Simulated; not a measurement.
# How the valence spectrum of KB₃H₈ changes with photon energy

KB₃H₈ (space group P2₁/m, No. 11), with a = 5.323 Å, b = 8.128 Å, c = 5.573 Å and β = 94.6°. Computed with LDA (a plane-wave cutoff of 420 eV and 6 × 4 × 6 k-points); the density of states was taken on 10 × 6 × 10 k-points. Each shell's density of states is weighted with its atomic cross section and broadened (Gaussian of 0.3 eV, Lorentzian of 0.2 eV growing by 0.03 eV per eV of depth).

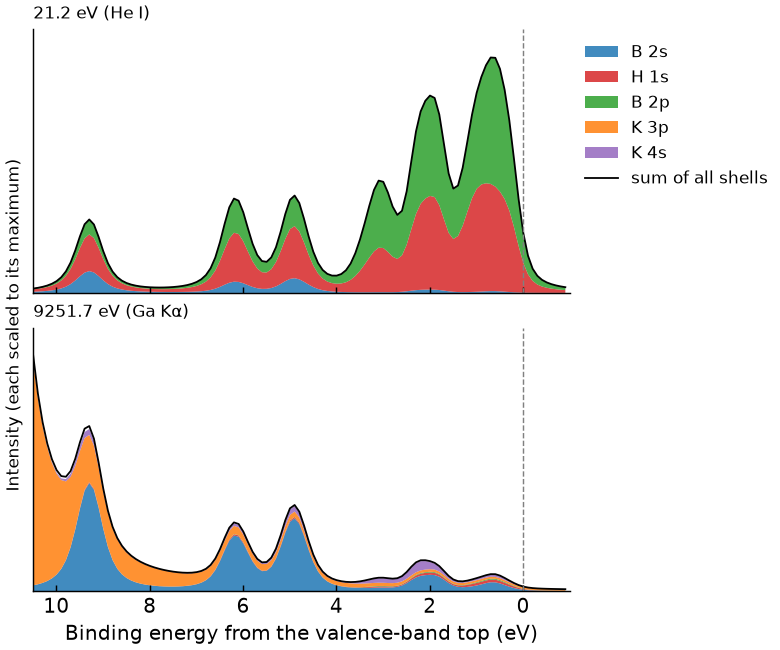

At 21.2 eV the plotted intensity is a mix of H 1s (48 %) and B 2p (46 %). At 9251.7 eV the plotted intensity is a mix of B 2s (47 %) and K 3p (45 %). The share of K 3p grows the most on going to the higher photon energy. Between 21.2 and 9251.7 eV the cross section per electron falls by a factor of 3.2 × 10⁸ for H 1s and of 1.6 × 10⁶ for B 2s. Another strong line lies outside the plot: K 3p at 11.5 eV (with 9251.7 eV photons). With the lifetime broadening chosen here, its tail reaches into the plot and counts in the shares.

Measured spectra hold satellites and a background too, and their peaks are shifted by self-energy effects.

Cost of the run (SCF, bands and DOS, LDA, KB3H8, 24 atoms, k-mesh 6×4×6, cutoff 420 eV, dense mesh 10×6×10): 2.5 min of wall time on 2 threads of AMD EPYC 7R43 (Zen 3), shared host.
